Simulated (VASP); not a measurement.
# Vibrational modes of HfO₂

HfO₂ (space group Fm3̄m, No. 225). Drawn are two of the zone-centre modes. The arrows give direction and relative size of each atom's displacement. Modes computed with PBEsol in VASP (14 × 14 × 14 k-points), at the computed lattice constants.

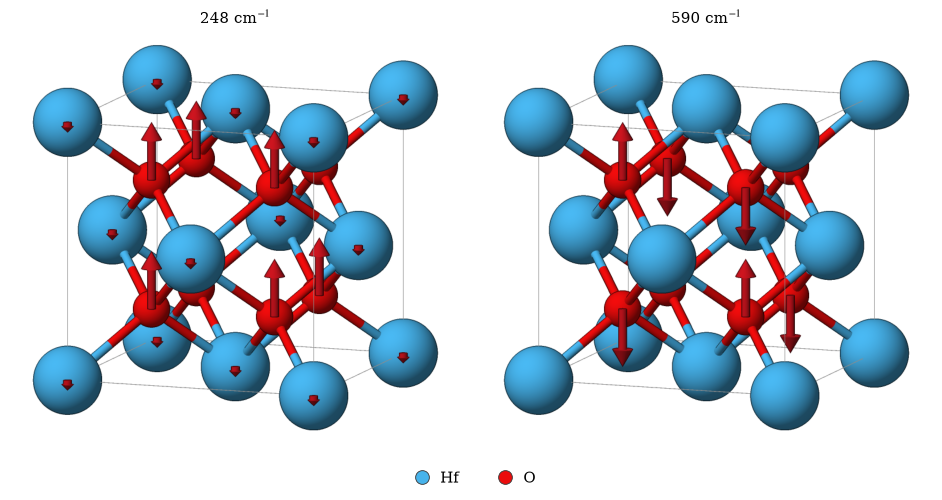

- The mode at 248 cm⁻¹ is threefold, so the motion can also point elsewhere; in it O has 85 % of the kinetic energy. It absorbs infrared light.
- The mode at 590 cm⁻¹ is threefold, so the motion can also point elsewhere; in it the Hf atom stays at rest and the O atoms move. It absorbs no infrared light.
- For polar vibrations these are the transverse frequencies; the longitudinal partner, which the crystal's own electric field lifts, lies higher.

Pure HfO₂ takes this form only at high temperature.

Measured cost: 3.4 min on 4 MPI ranks of Intel Xeon 6975P-C (Granite Rapids), shared host (VASP, DFPT phonons and dielectric response, PBEsol, HfO2, 3 atoms, k-mesh 14×14×14, cutoff 560 eV).
